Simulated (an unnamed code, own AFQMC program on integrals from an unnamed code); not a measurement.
# WSiH₂ (septet): AFQMC on the coupled-cluster ladder at scale of all distances = 1.476, def2-SVP, part 2 of 2

unnamed code, Gaussian basis, and an in-house AFQMC program on its integrals; all values are calculated; def2-SVP, frozen cores. Earlier steps stand in the parts before.

**12. CCSDT(Q) on ROHF**

Input file in.yaml:

```yaml
crystal:
  periodic: [false, false, false]
  atoms:
    - {symbol: W, position_ang: [0.000000, 0.000000, 0.534117]}
    - {symbol: Si, position_ang: [0.000000, 0.000000, -3.178028]}
    - {symbol: H, position_ang: [0.000000, -1.805152, -4.432555]}
    - {symbol: H, position_ang: [0.000000, 1.805152, -4.432555]}
basis:
  gaussian: {orbitals: def2-SVP}
magnetization: {spin_polarized: false, initial_magnetization: 6}
correlation: {method: ccsdt_q, electrons: outside_noble_gas}
```

Launch:

```console
> dft run in.yaml --threads 1 --pin off --events-out ev --progress --plain --max-ram 15360MiB --backend cuda --devices 0, --max-vram 18GiB
```

The program printed, cut to the lines that bear on the results:

```text
Functional definition: HF
  name "HF"
  cite "Fock, Z. Phys. 61, 126 (1930) doi:10.1007/BF01340294"
  parent pbe
[...]
1012 factors; integrals over basis functions are off by at most 1.2e-7 eV
[...]
mean field -9691.08277635 eV, -356.1407231791 hartree, gradient 2.6e-6 eV, S^2 12.000000; 14 other end points of the search recorded, 0 dependent functions left out
[...]
determinant -9691.08277635 eV, -356.1407231791 hartree, with singles and doubles -9696.50426299 eV, -356.3399591383 hartree
determinant -9689.86477241 eV, -356.0959623599 hartree, with singles and doubles -9695.33563070 eV, -356.2970126939 hartree
determinant -9689.57927321 eV, -356.0854704579 hartree, with singles and doubles -9694.95802774 eV, -356.2831360408 hartree
determinant -9689.43480099 eV, -356.0801612016 hartree, with singles and doubles -9694.84940442 eV, -356.2791442077 hartree
determinant -9689.43458952 eV, -356.0801534303 hartree, with singles and doubles -9694.84974223 eV, -356.2791566219 hartree
determinant -9688.49753475 eV, -356.0457173027 hartree, with singles and doubles -9693.47621268 eV, -356.2286803419 hartree
unrestricted determinant -9691.51467221 eV, -356.1565950590 hartree, S^2 12.6926
9 core orbitals not correlated: weight in the atoms' cores, before any rotation towards them, 1.000 or more for the frozen orbitals, at most 0.000 for the correlated occupied ones
reference -9691.08277635 eV, -356.1407231791 hartree; 9, 3 occupied and 42, 48 virtual orbitals, 1012 factors
second order -4.12698206 eV of doubles, -0.00658822 eV of singles
cycle   1  -4.90265675 eV  change   -7.7e-1 eV  update   1.1e-1
[...]
cycle  29  -5.63601250 eV  change    3.4e-7 eV  update   1.1e-6
perturbative correction -0.00483012 eV, -0.0001775035 hartree
Total energy: -9696.72361897 eV, -356.3480203217 hartree
```

Wall time 17 s (1 × NVIDIA H100 80GB HBM3 with 1 thread of AMD EPYC 7R13 (Zen 3), shared host); peak host memory 1.6 GiB.

From the report: correlation -5.6408 eV; T1 0.026; largest double amplitude 0.09.

**13. Phaseless AFQMC, CISD trial on ROHF**

It reads the integrals that the CCSD(T) run on this determinant wrote.

Launch:

```console
> afqmc ham --method phaseless --trial cisd --walkers 4000 --populations 20 --least-time 60 --time-step 0.005 --steps-per-block 50 --equilibration-blocks 40 --max-blocks 4000 --target-error 0.00042 --factor-cut 1e-05 --start spin_pure --seed 9866 --release-times 0.24,0.6,1.2,2,3,4.2 --release-step 0.04 --release-every 3 --taylor-order 6
```

The program printed:

```text
orbitals 51  electrons 9 3  factors 381 of 585
reference energy -356.14072175 Eh
CCSD correlation -0.19923997 Eh in 17 cycles, weight of the determinant in the CISD state 0.8142
energy of the start -356.339962 Eh
 block  time / (1/Eh)  mean weight  energy / Eh
     1     0.250  1.0000  -356.336448
     2     0.500  1.0000  -356.336351
     3     0.750  1.0001  -356.337282
     4     1.000  1.0000  -356.338605
     5     1.250  1.0002  -356.339509
     6     1.500  0.9999  -356.340701
     7     1.750  0.9999  -356.341826
     8     2.000  0.9999  -356.342805
     9     2.250  1.0003  -356.343240
    10     2.500  0.9998  -356.343647
    11     2.750  0.9999  -356.343636
    13     3.250  1.0001  -356.344293
    15     3.750  1.0000  -356.345116
    17     4.250  1.0001  -356.345416
    19     4.750  0.9998  -356.345398
    21     5.250  1.0000  -356.345393
    23     5.750  0.9998  -356.345340
    25     6.250  1.0000  -356.345593
    27     6.750  0.9998  -356.346218
    29     7.250  1.0000  -356.347088
    31     7.750  1.0002  -356.346290
    33     8.250  1.0000  -356.346499
    35     8.750  0.9998  -356.347433
    37     9.250  1.0000  -356.346408
    39     9.750  0.9999  -356.346065
    41    10.250  1.0001  -356.346272
    43    10.750  1.0001  -356.347060
    45    11.250  1.0003  -356.346721
    47    11.750  1.0000  -356.345868
    49    12.250  0.9998  -356.346649
    51    12.750  0.9999  -356.345750
    53    13.250  0.9998  -356.346681
    55    13.750  0.9999  -356.346090
    57    14.250  0.9999  -356.347154
    59    14.750  0.9998  -356.346344
    61    15.250  1.0000  -356.346076
    63    15.750  1.0004  -356.346276
    65    16.250  1.0001  -356.346024
    67    16.750  1.0000  -356.345620
    69    17.250  1.0000  -356.345394
    71    17.750  0.9998  -356.346549
    73    18.250  1.0000  -356.346751
    75    18.750  1.0000  -356.345896
    77    19.250  1.0002  -356.345805
    79    19.750  1.0001  -356.345330
    81    20.250  1.0002  -356.346084
    83    20.750  1.0001  -356.345434
    85    21.250  1.0004  -356.345965
    87    21.750  0.9999  -356.345941
    89    22.250  1.0002  -356.347504
error from the spread of 20 populations
released: time / (1/Eh)  energy / Eh  error  mean overlap
  0.24  -356.346599  0.000210  0.9993
  0.60  -356.346749  0.000208  1.0058
  1.20  -356.347092  0.000178  1.0063
  2.00  -356.347384  0.000186  0.9983
  3.00  -356.347220  0.000221  1.0004
  4.20  -356.347844  0.000273  1.0121
energy -356.346185 +/- 0.000207 Eh
```

Energy -9696.6737 ± 0.0056 eV. Caveats: constraint bias not in the error.

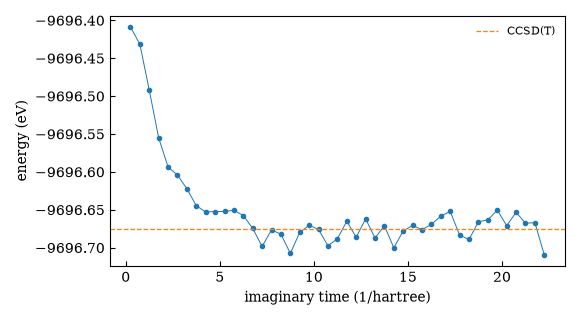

Block energies along the walk.

**14. All levels side by side**

On the UHF determinant, counted from CCSDT(Q) (a yardstick, not exact):

```tsv
level	energy (eV)	from CCSDT(Q) (kcal/mol)	statistical error (kcal/mol)
HF	-9691.5146	+122.61	
MP2	-9695.0216	+41.74	
CCSD	-9696.5665	+6.12	
CCSD(T)	-9696.7398	+2.12	
CCSDT(Q)	-9696.8317	0.00	
Phaseless AFQMC, CISD trial, step 0.005, 4000 walkers	-9696.7655	+1.53	0.10
```

On the ROHF determinant, counted from CCSDT(Q) (a yardstick, not exact):

```tsv
level	energy (eV)	from CCSDT(Q) (kcal/mol)	statistical error (kcal/mol)
HF	-9691.0827	+130.08	
MP2	-9695.2163	+34.76	
CCSD	-9696.5043	+5.06	
CCSD(T)	-9696.6747	+1.13	
CCSDT(Q)	-9696.7236	0.00	
Phaseless AFQMC, CISD trial, step 0.005, 4000 walkers	-9696.6737	+1.15	0.13
```

The functionals' totals stand on their own zeros and serve differences with other points: PBE -9720.897 eV; r2SCAN -9724.330 eV; PBE0 -9720.211 eV; B3LYP -9724.964 eV; wB97M-V -9720.191 eV; B2PLYP -9714.238 eV.

**15. Summary of results**

This closing draws on all 2 parts.

```
                                         quantity                  value
                     CCSD(T) on UHF from CCSDT(Q)         +2.12 kcal/mol
 Phaseless AFQMC, CISD trial on UHF from CCSDT(Q)  +1.53 ± 0.10 kcal/mol
                    CCSD(T) on ROHF from CCSDT(Q)         +1.13 kcal/mol
Phaseless AFQMC, CISD trial on ROHF from CCSDT(Q)  +1.15 ± 0.13 kcal/mol
```

**Reading.** On UHF the phaseless walk with the CISD trial lies +1.53 kcal/mol from CCSDT(Q), 15 times its error bar. On ROHF the phaseless walk with the CISD trial lies +1.15 kcal/mol from CCSDT(Q), 9 times its error bar. Error bars are statistical and leave out the constraint, the time step and what remains of the start. W carries a core potential, and spin-orbit coupling is left out.
